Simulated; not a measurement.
# La2S3: what a guessed cell relaxes into

Aim: relax a trial structure of La2S3 and see where it ends.

Method: DFT PBE, scalar-relativistic, plane waves, PAW.

**1. The starting structure**

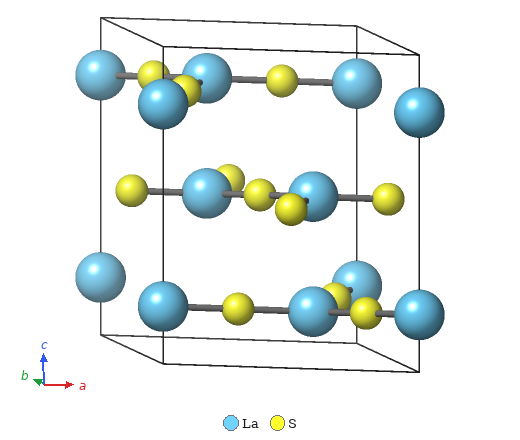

Start, viewed slightly off an axis; lanthanum blue, sulfur yellow. Atoms on the faces are drawn again on the opposite ones. The cell drawn here is the conventional one.

Coordinates:

```xyz
5
Lattice="4.0032 2.3112 3.1892 -4.0032 2.3112 3.1892 0.0000 -4.6225 3.1892" Properties=species:S:1:pos:R:3 pbc="T T T"
La    0.0000    0.0000    7.8336
La    0.0000    0.0000    1.7341
S    -2.0016    1.1556    1.5946
S     0.0000   -2.3112    1.5946
S     2.0016    1.1556    1.5946
```

Recipe of the guess: species swapped into a database cell of Br2Cl3 (R-3m, No. 166), with La on the Br sites and S on the Cl sites. Lengths come from tabulated atomic sizes and are only a guess.

**2. The guess as it stands, on a coarse mesh**

File input.yaml:

```yaml
crystal:
  lattice:
    - [4.00317935, 2.31123668, 3.18923541]
    - [-4.00317935, 2.31123668, 3.18923541]
    - [0.0, -4.62247335, 3.18923541]
  atoms:
    - { symbol: La, position: [0.81875676, 0.81875676, 0.81875676] }
    - { symbol: La, position: [0.18124324, 0.18124324, 0.18124324] }
    - { symbol: S, position: [0.0, 0.5, 0.0] }
    - { symbol: S, position: [0.0, 0.0, 0.5] }
    - { symbol: S, position: [0.5, 0.0, 0.0] }
basis:
  ecutwfc: 420
kpoints:
  mp_grid: { grid: [3, 3, 3] }
hamiltonian:
  xc: pbe
scf:
  occupations: { method: gaussian, width: 0.1 }
  lower_state_search: "off"
output:
  forces: true
  stress: true
  eigenvalues: true
```

Launch:

```bash
$ dft run input.yaml --threads 1 --pin off --max-ram 2048MiB --backend cpu --events-out ev --progress --plain --runs-dir out
```

The program printed (excerpt; [...] marks lines left out):

```text
Warning: RAYON_NUM_THREADS=1 ignored (pool sized by the plan → 1); use --threads N
[...]
Pseudopotentials: kind: paw
Pseudopotential: La, paw, valence charge 11, recommended cutoff 420 eV (normal), La.paw
Pseudopotential: S, paw, valence charge 6, recommended cutoff 420 eV (normal), S.paw
Functional definition: PBE
[...]
Crystal: 5 atoms, lattice volume = 177.046 Å³
Basis set: ecut = 420 eV, 3473 PW (Γ), exchange–correlation on 80×80×80 points (8 copies of the dense FFT grid, shifted against one another)
Bands: 25, of which v1, the nominal top of the filled ones, is band 20 counted from 1 (19 counted from 0)
Symmetry: 12 space group operations
Space group: R-3m (ITA 166), of the structure as read, at distance tolerance 5.6e-5 Å
[...]
SCF converged after 8 iterations
Free energy (F): -15207.152150 eV
[...]
E sigma→0 (E₀):  -15207.150077 eV
Entropy (-TS):   -0.004146 eV (-0.829 meV/atom)
Fermi energy:    5.460215 eV
[...]
--- Forces (eV/Å), atoms counted from 1 ---
  atom   1  La    -0.00000000    -0.00000000    -2.11834861
  atom   2  La     0.00000000     0.00000000     2.11834861
  atom   3  S     -0.00000000     0.00000000     0.00000000
  atom   4  S      0.00000000     0.00000000    -0.00000000
  atom   5  S      0.00000000    -0.00000000    -0.00000000
[...]
--- Stress (GPa, compression-positive) ---
       37.159153      -0.000000       0.000000
       -0.000000      37.159153      -0.000000
        0.000000      -0.000000       3.444063
  P = ⅓ Tr σ = 25.9208 GPa (259.208 kbar)
--- Band table (eV; the first three rows and the last of 6) ---
[... band rows left out ...]
[...]
```

Wall time 2.6 s (1 thread of Arm Neoverse V2, shared host); peak memory 0.38 GiB.

Read-out: pressure 25.9 GPa, largest force 2.12 eV/Å, gap on this mesh 0.12 eV. A cheap, loose relaxation comes first.

**3. A loose first relaxation**

input.yaml, as its differences from that of step 2:

```diff
@@ -24 +24,6 @@
   eigenvalues: true
+relax:
+  adjacent_minimum: "off"
+  f_tol: 0.04
+  max_steps: 70
+  cell: { stress_tol: 0.4 }
```

Launch:

```bash
$ dft run input.yaml --threads 1 --pin off --max-ram 2048MiB --backend cpu --events-out ev --progress --plain --runs-dir out
```

The program printed:

```text
Warning: RAYON_NUM_THREADS=1 ignored (pool sized by the plan → 1); use --threads N
Engine: dft, aarch64-unknown-linux-gnu
[... 4 set-up lines as earlier in the session ...]
  parameter kappa = 0.804
  parameter beta = 0.06672455060314922
  exchange = pbe_x(kappa = kappa, mu = beta*pi^2/3)
  correlation = pbe_c(beta = beta)
Crystal: 5 atoms, lattice volume = 177.046 Å³
Basis set: ecut = 420 eV, 3473 PW (Γ), exchange–correlation on 80×80×80 points (8 copies of the dense FFT grid, shifted against one another)
Bands: 25, of which v1, the nominal top of the filled ones, is band 20 counted from 1 (19 counted from 0)
[... 2 set-up lines as earlier in the session ...]
k-points: 6 of 27
Non-local potential: La, projectors of the file, l = 0: 3, l = 1: 2, l = 2: 2, l = 3: 3
Non-local potential: S, projectors of the file, l = 0: 2, l = 1: 2, l = 2: 2
PAW form: soft (Blöchl's): semilocal exchange-correlation on the pseudo side does not see the compensation charge
PAW one-centre angular grid: La, 590 points (default); XC on 64 Gauss nodes
PAW one-centre angular grid: S, 110 points (default); XC on 64 Gauss nodes
Initial density: superposition of atomic densities (neutral atoms: chi_scale 0, normalization atom), corrected by the library's trained network
Initial wavefunctions: pseudopotential atomic-orbital guess
Functional: x = pbe(κ = 0.804, μ = 0.2195149727645171), c = pbe(β = 0.06672455060314922)
SCF iter   1: F=—  HF=-15207.180426 eV  |F-HF|=—  |Δ(HF+E_count)|=         —  Δρ=7.63e-3  dr2=1.99e-1  ethr=1.77e-3  ⟨swp⟩=9.8  Hψ=952  notcnv=0
preconditioner: auto → Resta (q_TF=auto, 2.129 Å⁻¹)  ε∞=3.4  [insulator: Δε(μ)=0.242 eV  Ē_g=10.709 eV  σ=0.100 eV  W_gap=0.91  n_scr=26 (ndim 8)  ℏωp=16.7 eV  f_vac=0.188  D(μ)=0.27/eV (n_scr^D=0)  ε∞_Penn≈3.4]
SCF iter   2: F=—  HF=-15207.142606 eV  |F-HF|=—  |Δ(HF+E_count)|=   3.78e-2  Δρ=3.30e-3  dr2=3.34e-2  ethr=4.97e-4  ⟨swp⟩=2.8  Hψ=284  notcnv=0  defer=5
SCF iter   3: F=—  HF=-15207.146457 eV  |F-HF|=—  |Δ(HF+E_count)|=   3.85e-3  Δρ=1.42e-3  dr2=7.01e-3  ethr=8.35e-5  ⟨swp⟩=3.0  Hψ=287  notcnv=0  defer=5
SCF iter   4: F=—  HF=-15207.150637 eV  |F-HF|=—  |Δ(HF+E_count)|=   4.18e-3  Δρ=3.18e-4  dr2=3.63e-4  ethr=1.75e-5  ⟨swp⟩=2.0  Hψ=233  notcnv=0  defer=5
SCF iter   5: F=—  HF=-15207.151636 eV  |F-HF|=—  |Δ(HF+E_count)|=   9.98e-4  Δρ=8.14e-5  dr2=2.78e-5  ethr=9.07e-7  ⟨swp⟩=2.2  Hψ=234  notcnv=0  defer=5
SCF iter   6: F=—  HF=-15207.152138 eV  |F-HF|=—  |Δ(HF+E_count)|=   5.02e-4  Δρ=2.14e-5  dr2=2.08e-6  ethr=6.94e-8  ⟨swp⟩=2.2  Hψ=236  notcnv=0  defer=5
SCF iter   7: F=—  HF=-15207.152150 eV  |F-HF|=—  |Δ(HF+E_count)|=   1.19e-5  Δρ=5.17e-6  dr2=1.07e-7  ethr=5.20e-9  ⟨swp⟩=2.5  Hψ=233  notcnv=0  defer=5
SCF iter   8: F=-15207.152150 eV  HF=-15207.152150 eV  |F-HF|=1.48e-8  |Δ(HF+E_count)|=   4.74e-7  Δρ=1.36e-6  dr2=5.78e-9  ethr=2.50e-10  ⟨swp⟩=13.2  Hψ=800  notcnv=0
SCF 1 converged in 8 iterations: F = -15207.152150 eV  dr2 = 5.78e-9
relax step   1: F+E_penalty+E_count = -15207.15215039 eV  Δ(F+E_penalty+E_count) = +0.000e0 eV  max|allowed force component| = 2.118e0 eV/Å  Δτ_max = 0.0000 Å  P = +25.921 GPa  Ω = 177.046 Å³  (8 SCF iters, dr2 threshold 1.00e-7 eV, accepted)
Crystal: 5 atoms, lattice volume = 195.764 Å³
Basis set: ecut = 420 eV, 3797 PW (Γ), exchange–correlation on 80×80×80 points (8 copies of the dense FFT grid, shifted against one another)
Initial density: handed on by an earlier stage of this run
Initial wavefunctions: those handed on with the density
iter 1 solved again at ethr=1.05e-3 eV; its pass at ethr=3.10e-3 eV (dr2=4.20e-1 eV) is discarded
SCF iter   1: F=—  HF=-15210.676859 eV  |F-HF|=—  |Δ(HF+E_count)|=         —  Δρ=1.03e-2  dr2=4.21e-1  ethr=1.05e-3  ⟨swp⟩=1.0  Hψ=1276  notcnv=0
preconditioner: auto → Resta (q_TF=auto, 2.094 Å⁻¹)  ε∞=3.3  [insulator: Δε(μ)=0.658 eV  Ē_g=10.437 eV  σ=0.100 eV  W_gap=1.00  n_scr=26 (ndim 8)  ℏωp=15.9 eV  f_vac=0.228  D(μ)=0.00/eV (n_scr^D=0)  ε∞_Penn≈3.3]
SCF iter   2: F=—  HF=-15210.558426 eV  |F-HF|=—  |Δ(HF+E_count)|=   1.18e-1  Δρ=5.08e-3  dr2=9.17e-2  ethr=1.05e-3  ⟨swp⟩=5.8  Hψ=333  notcnv=0
SCF iter   3: F=—  HF=-15210.534479 eV  |F-HF|=—  |Δ(HF+E_count)|=   2.39e-2  Δρ=1.10e-3  dr2=4.79e-3  ethr=2.29e-4  ⟨swp⟩=3.8  Hψ=282  notcnv=0
SCF iter   4: F=—  HF=-15210.534931 eV  |F-HF|=—  |Δ(HF+E_count)|=   4.52e-4  Δρ=4.40e-4  dr2=7.27e-4  ethr=1.20e-5  ⟨swp⟩=2.5  Hψ=257  notcnv=0
SCF iter   5: F=—  HF=-15210.535141 eV  |F-HF|=—  |Δ(HF+E_count)|=   2.10e-4  Δρ=1.54e-4  dr2=7.82e-5  ethr=1.82e-6  ⟨swp⟩=2.3  Hψ=238  notcnv=0
SCF iter   6: F=—  HF=-15210.535491 eV  |F-HF|=—  |Δ(HF+E_count)|=   3.50e-4  Δρ=2.90e-5  dr2=3.82e-6  ethr=1.95e-7  ⟨swp⟩=2.5  Hψ=249  notcnv=0
SCF iter   7: F=-15210.535496 eV  HF=-15210.535496 eV  |F-HF|=2.56e-7  |Δ(HF+E_count)|=   4.40e-6  Δρ=8.43e-6  dr2=2.85e-7  ethr=1.25e-9  ⟨swp⟩=13.8  Hψ=1207  notcnv=0
SCF 2 converged in 7 iterations: F = -15210.535496 eV  dr2 = 2.85e-7
relax step   2: F+E_penalty+E_count = -15210.53549582 eV  Δ(F+E_penalty+E_count) = -3.383e0 eV  max|allowed force component| = 1.803e0 eV/Å  Δτ_max = 0.0828 Å  P = +13.676 GPa  Ω = 195.764 Å³  energy of the carried Pulay correction = -5.911e-4 eV  (7 SCF iters, dr2 threshold 5.00e-7 eV, accepted)
Crystal: 5 atoms, lattice volume = 211.368 Å³
Basis set: ecut = 420 eV, 4109 PW (Γ), exchange–correlation on 80×80×80 points (8 copies of the dense FFT grid, shifted against one another)
iter 1 solved again at ethr=1.63e-3 eV; its pass at ethr=3.10e-3 eV (dr2=6.52e-1 eV) is discarded
SCF iter   1: F=—  HF=-15212.434991 eV  |F-HF|=—  |Δ(HF+E_count)|=         —  Δρ=1.46e-2  dr2=6.57e-1  ethr=1.63e-3  ⟨swp⟩=1.0  Hψ=1322  notcnv=0
preconditioner: auto → Resta (q_TF=auto, 2.067 Å⁻¹)  ε∞=3.2  [insulator: Δε(μ)=0.994 eV  Ē_g=10.270 eV  σ=0.100 eV  W_gap=1.00  n_scr=26 (ndim 8)  ℏωp=15.3 eV  f_vac=0.197  D(μ)=0.00/eV (n_scr^D=0)  ε∞_Penn≈3.2]
SCF iter   2: F=—  HF=-15212.272409 eV  |F-HF|=—  |Δ(HF+E_count)|=   1.63e-1  Δρ=6.70e-3  dr2=1.14e-1  ethr=1.63e-3  ⟨swp⟩=6.0  Hψ=376  notcnv=0  defer=1
SCF iter   3: F=—  HF=-15212.255210 eV  |F-HF|=—  |Δ(HF+E_count)|=   1.72e-2  Δρ=1.24e-3  dr2=2.80e-3  ethr=2.86e-4  ⟨swp⟩=5.0  Hψ=337  notcnv=0  defer=3
SCF iter   4: F=—  HF=-15212.257434 eV  |F-HF|=—  |Δ(HF+E_count)|=   2.22e-3  Δρ=2.00e-4  dr2=1.20e-4  ethr=6.99e-6  ⟨swp⟩=2.0  Hψ=275  notcnv=0  defer=4
SCF iter   5: F=—  HF=-15212.257794 eV  |F-HF|=—  |Δ(HF+E_count)|=   3.61e-4  Δρ=6.00e-5  dr2=1.45e-5  ethr=2.99e-7  ⟨swp⟩=2.0  Hψ=266  notcnv=0  defer=4
SCF iter   6: F=—  HF=-15212.257801 eV  |F-HF|=—  |Δ(HF+E_count)|=   7.15e-6  Δρ=2.64e-5  dr2=2.92e-6  ethr=3.62e-8  ⟨swp⟩=2.3  Hψ=254  notcnv=0  defer=4
SCF iter   7: F=-15212.257802 eV  HF=-15212.257802 eV  |F-HF|=1.59e-7  |Δ(HF+E_count)|=   8.72e-7  Δρ=4.50e-6  dr2=7.00e-8  ethr=1.25e-9  ⟨swp⟩=19.3  Hψ=1624  notcnv=0
SCF 3 converged in 7 iterations: F = -15212.257802 eV  dr2 = 7.00e-8
relax step   3: F+E_penalty+E_count = -15212.25780231 eV  Δ(F+E_penalty+E_count) = -1.722e0 eV  max|allowed force component| = 1.209e0 eV/Å  Δτ_max = 0.1983 Å  P = +5.879 GPa  Ω = 211.368 Å³  energy of the carried Pulay correction = -1.041e-3 eV  (7 SCF iters, dr2 threshold 5.00e-7 eV, accepted)
[... from here on, the SCF cycles and remarks between the steps are left out ...]
relax step   4: F+E_penalty+E_count = -15212.80330488 eV  Δ(F+E_penalty+E_count) = -5.455e-1 eV  max|allowed force component| = 3.284e-1 eV/Å  Δτ_max = 0.1948 Å  P = +1.363 GPa  Ω = 221.630 Å³  energy of the carried Pulay correction = -1.317e-3 eV  (7 SCF iters, dr2 threshold 5.00e-7 eV, accepted)
relax step   5: F+E_penalty+E_count = -15212.92313037 eV  Δ(F+E_penalty+E_count) = -1.198e-1 eV  max|allowed force component| = 3.022e-2 eV/Å  Δτ_max = 0.0769 Å  P = -0.060 GPa  Ω = 231.773 Å³  energy of the carried Pulay correction = -1.577e-3 eV  (7 SCF iters, dr2 threshold 5.00e-7 eV, accepted)
relax step   6: F+E_penalty+E_count = -15212.97832729 eV  Δ(F+E_penalty+E_count) = -5.520e-2 eV  max|allowed force component| = 1.217e-2 eV/Å  Δτ_max = 0.0150 Å  P = -0.061 GPa  Ω = 237.020 Å³  energy of the carried Pulay correction = -1.707e-3 eV  (6 SCF iters, dr2 threshold 5.00e-7 eV, accepted)
relax step   7: F+E_penalty+E_count = -15213.01921046 eV  Δ(F+E_penalty+E_count) = -4.088e-2 eV  max|allowed force component| = 2.790e-2 eV/Å  Δτ_max = 0.0482 Å  P = -0.172 GPa  Ω = 240.782 Å³  energy of the carried Pulay correction = -1.798e-3 eV  (6 SCF iters, dr2 threshold 5.00e-7 eV, accepted)
relax step   8: F+E_penalty+E_count = -15213.02631363 eV  Δ(F+E_penalty+E_count) = -7.103e-3 eV  max|allowed force component| = 7.082e-3 eV/Å  Δτ_max = 0.0264 Å  P = -0.155 GPa  Ω = 241.526 Å³  energy of the carried Pulay correction = -1.816e-3 eV  (8 SCF iters, accepted)
relax step   9: F+E_penalty+E_count = -15213.02828416 eV  Δ(F+E_penalty+E_count) = -1.971e-3 eV  max|allowed force component| = 2.933e-2 eV/Å  Δτ_max = 0.0265 Å  P = -0.195 GPa  Ω = 239.002 Å³  energy of the carried Pulay correction = -1.755e-3 eV  (8 SCF iters, accepted)
relax step  10: F+E_penalty+E_count = -15213.03317960 eV  Δ(F+E_penalty+E_count) = -4.895e-3 eV  max|allowed force component| = 9.792e-3 eV/Å  Δτ_max = 0.0838 Å  P = +0.005 GPa  Ω = 228.125 Å³  energy of the carried Pulay correction = -1.485e-3 eV  (9 SCF iters, accepted)
Basis set: ecut = 420 eV, 4447 PW (Γ), exchange–correlation on 90×90×90 points (8 copies of the dense FFT grid, shifted against one another)
Initial wavefunctions: pseudopotential atomic-orbital guess (no wavefunctions were taken with the density)
iter 1 solved again at ethr=3.32e-7 eV; its pass at ethr=3.10e-3 eV (dr2=1.33e-4 eV) is discarded
SCF iter   1: F=—  HF=-15213.056275 eV  |F-HF|=—  |Δ(HF+E_count)|=         —  Δρ=4.32e-4  dr2=7.41e-5  ethr=3.32e-7  ⟨swp⟩=17.3  Hψ=1699  notcnv=0
preconditioner: auto → Resta (q_TF=auto, 2.041 Å⁻¹)  ε∞=3.1  [insulator: Δε(μ)=1.910 eV  Ē_g=10.179 eV  σ=0.100 eV  W_gap=1.00  n_scr=26 (ndim 8)  ℏωp=14.8 eV  f_vac=0.144  D(μ)=0.00/eV (n_scr^D=0)  ε∞_Penn≈3.1]
SCF iter   2: F=—  HF=-15213.056466 eV  |F-HF|=—  |Δ(HF+E_count)|=   1.91e-4  Δρ=2.24e-4  dr2=1.88e-5  ethr=1.85e-7  ⟨swp⟩=2.5  Hψ=287  notcnv=0
SCF iter   3: F=—  HF=-15213.056506 eV  |F-HF|=—  |Δ(HF+E_count)|=   3.96e-5  Δρ=2.63e-5  dr2=1.91e-6  ethr=4.69e-8  ⟨swp⟩=2.0  Hψ=267  notcnv=0
SCF iter   4: F=—  HF=-15213.056463 eV  |F-HF|=—  |Δ(HF+E_count)|=   4.22e-5  Δρ=5.51e-6  dr2=4.25e-8  ethr=4.78e-9  ⟨swp⟩=3.0  Hψ=276  notcnv=0
SCF iter   5: F=—  HF=-15213.056463 eV  |F-HF|=—  |Δ(HF+E_count)|=   3.53e-8  Δρ=1.12e-6  dr2=4.43e-9  ethr=1.06e-10  ⟨swp⟩=2.0  Hψ=268  notcnv=0
SCF iter   6: F=-15213.056463 eV  HF=-15213.056463 eV  |F-HF|=6.71e-10  |Δ(HF+E_count)|=   3.60e-9  Δρ=2.34e-7  dr2=3.71e-10  ethr=8.00e-12  ⟨swp⟩=17.7  Hψ=908  notcnv=0
SCF 11 converged in 6 iterations: F = -15213.056463 eV  dr2 = 3.71e-10
relax step  11: F+E_penalty+E_count = -15213.05646334 eV  Δ(F+E_penalty+E_count) = -2.328e-2 eV  max|allowed force component| = 9.771e-3 eV/Å  Δτ_max = 0.0000 Å  P = +0.161 GPa  Ω = 228.125 Å³  stress off target by 3.62e-1 GPa  SCF on the basis re-selected at this cell (its energy is not comparable with the rows above)  (6 SCF iters)
basis re-selected at this cell: Δ(F+E_penalty+E_count) = -2.328e-2 eV, ΔP = +0.157 GPa vs the last step (what re-selecting the basis moved, of the pressure what is left beyond the Pulay correction that the steps carried, after the strain that the cell walked since its last selection, with what the two solves' SCF thresholds leave and, on support functions, any second-order correction that the steps lacked; it is no measure of the basis error at this ecutwfc). The dense FFT grid was sized anew with the basis: this SCF ran on 45×45×45 points, the steps before it on 40×40×40, so part of this shift can come from that change (see relax.cell in the input reference). This SCF's stress stands 3.62e-1 GPa from its target on what of the cell is left free (relax.cell.stress_tol is 4.00e-1 GPa) and its largest allowed force component is 9.77e-3 eV/Å (relax.f_tol is 4.00e-2 eV/Å): within both
SCF converged after 6 iterations
Free energy (F): -15213.056463 eV
Harris-Foulkes:  -15213.056463 eV  (|F-HF|=6.71e-10)
Internal energy: -15213.056463 eV  (E = F + TS)
E sigma→0 (E₀):  -15213.056463 eV
Fermi energy:    3.224106 eV
--- Per-component energies (eV) ---
  E_band       = -296.750698
  E_kinetic    = 703.423274
  E_local      = -1953.665102  (includes V_loc(G=0)·N_el)
  E_nonlocal   = 278.768516
  E_hartree    = 686.917924
  E_xc         = -568.763588
  E_vxc        = -555.237297  (∫ρ·V_xc dr)
  E_paw        = -12635.611085  (= ΣΔE_a)
  E_vpaw       = -143.876229  (= ΣTr[D̂ρ^β])
  E_aug_tail   = 0.000005  (compensation charges beyond the density's cutoff)
  E_ewald      = -1724.126407
  E_smearing   = -0.000000  (= −TS)
  E_closure    = 0.000000  (closes the sum)
  Σ components = -15213.056463   (vs F -15213.056463, Δ=0.00e0)
--- Forces (eV/Å), atoms counted from 1 ---
  atom   1  La    -0.00000000    -0.00000000    -0.00977106
  atom   2  La    -0.00000000     0.00000000     0.00977106
  atom   3  S      0.00000000     0.00000000     0.00000000
  atom   4  S     -0.00000000    -0.00000000     0.00000000
  atom   5  S     -0.00000000     0.00000000    -0.00000000
  max |Σ_I F_I| component: 3.47e-18 eV/Å
--- Stress (GPa, compression-positive) ---
        0.060881      -0.000000      -0.000000
       -0.000000       0.060881       0.000000
       -0.000000       0.000000       0.361996
  P = ⅓ Tr σ = 0.1613 GPa (1.613 kbar)
--- Band table (eV; the first three rows and the last of 6) ---
  k-point 0: bands = ["-29.3170", "-29.3103", "-13.4089", "-13.4089", "-13.2829", "-13.1829", "-13.1633", "-13.1633", "-7.8607", "-7.3976", "-7.3976", "0.7060", "0.7060", "0.8886", "1.0533", "1.0533", "2.0686", "2.0783", "2.2471", "2.2471", "4.1766", "5.1508", "5.1907", "5.1907", "5.4298"]
  k-point 1: bands = ["-29.3154", "-29.3119", "-13.3965", "-13.3785", "-13.3063", "-13.1873", "-13.1774", "-13.1753", "-7.7453", "-7.4885", "-7.4050", "0.6350", "0.8735", "0.8905", "1.1044", "1.2063", "1.6985", "1.8194", "2.0586", "2.1713", "4.7076", "5.2076", "5.2756", "5.3811", "5.3943"]
  k-point 2: bands = ["-29.3153", "-29.3119", "-13.4174", "-13.3756", "-13.3095", "-13.1855", "-13.1750", "-13.1617", "-7.7218", "-7.4882", "-7.4302", "0.7479", "0.8609", "0.9644", "1.1634", "1.3039", "1.5737", "1.7972", "1.9255", "2.1768", "4.6749", "5.2774", "5.3057", "5.3079", "5.3743"]
  k-point 5: bands = ["-29.3147", "-29.3125", "-13.4028", "-13.3871", "-13.3107", "-13.1839", "-13.1762", "-13.1710", "-7.6656", "-7.5259", "-7.4368", "0.6234", "0.8696", "0.9839", "1.2596", "1.2862", "1.4666", "1.7839", "2.0389", "2.2483", "4.7894", "5.2080", "5.2831", "5.3677", "5.3949"]
--- Relaxed structure (10 steps of the walk, 10 accepted, 1 SCFs on fresh bases) ---
  F+E_penalty+E_count = -15213.05646334 eV   max|allowed force component| = 9.771e-3 eV/Å   (the final SCF, on the basis selected at the relaxed cell)
  cell:  # Å, volume = 228.1250 Å³
    - [4.158031956500215, 2.400640871374996, 3.8089617987870157]
    - [-4.158031956500215, 2.400640871374996, 3.8089617987870157]
    - [2.215429021589927e-33, -4.801281736778401, 3.8089618025506784]
  atoms:
    - { symbol: La, position: [0.740092322461846, 0.740092322461846, 0.740092322461846] }
    - { symbol: La, position: [0.25990767753815397, 0.25990767753815397, 0.259907677538154] }
    - { symbol: S, position: [2.7755575615628914e-17, 0.49999999999999994, 2.7755575615628914e-17] }
    - { symbol: S, position: [-2.7755575615628914e-17, -2.7755575615628914e-17, 0.49999999999999994] }
    - { symbol: S, position: [0.49999999999999994, 2.7755575615628914e-17, 2.7755575615628914e-17] }
```

It took 29 s on 1 thread of Arm Neoverse V2, shared host; peak memory 0.43 GiB.

The steps of the relaxation:

```csv
step,energy from step 1 (eV/cell),largest force component (eV/Å),pressure (GPa),volume (Å³)
1,0.0000,2.1183,25.92,177.05
2,-3.3833,1.8032,13.68,195.76
3,-5.1057,1.2088,5.88,211.37
4,-5.6512,0.3284,1.36,221.63
5,-5.7710,0.0302,-0.06,231.77
6,-5.8262,0.0122,-0.06,237.02
7,-5.8671,0.0279,-0.17,240.78
8,-5.8742,0.0071,-0.16,241.53
9,-5.8761,0.0293,-0.19,239.00
10,-5.8810,0.0098,0.00,228.13
11,-5.9043,0.0098,0.16,228.13
```

Step 1 is the start. Step 11 repeats the geometry before it on a plane-wave basis chosen anew for that cell, so its energy need not be comparable with the rows above.

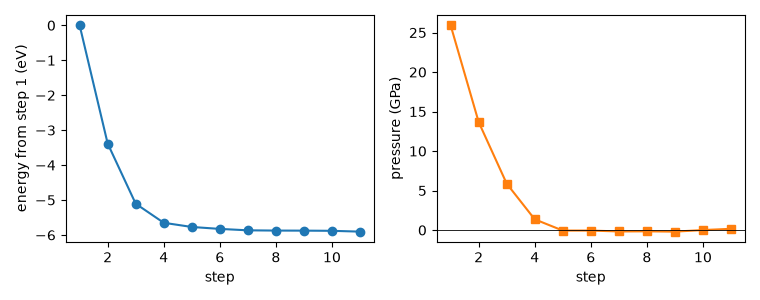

Energy and pressure along the relaxation.

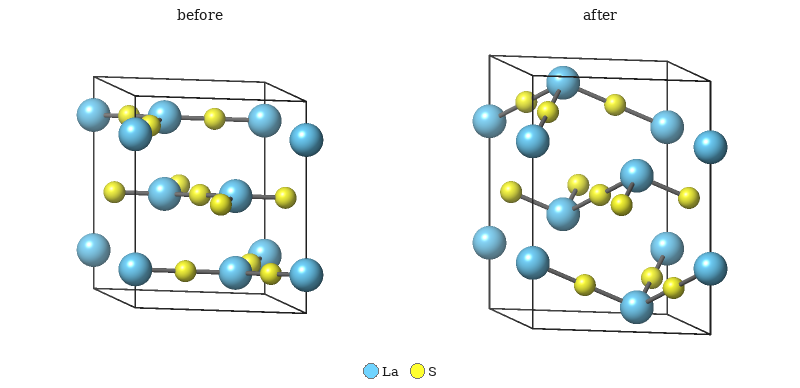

Before and after, at one scale.

Lengths and angles in the start's conventional setting:

|  | before | after | change |
| --- | --- | --- | --- |
| a (Å) | 8.006 | 8.316 | +3.9 % |
| b (Å) | 8.006 | 8.316 | +3.9 % |
| c (Å) | 9.568 | 11.427 | +19.4 % |
| volume (Å³/atom) | 35.41 | 45.63 | +28.9 % |
| shortest distance (Å) | 2.315 | 2.626 | +13.4 % |
| space group (0.01 Å) | R-3m | R-3m | same |

The end holds layers, chains or molecules that no bond joins, and this functional has no dispersion term, so the space between them comes out too large.

Forces and stress were held to the start's 12 operations: a distortion of lower symmetry was not tested.

[end of part 1 of 3]
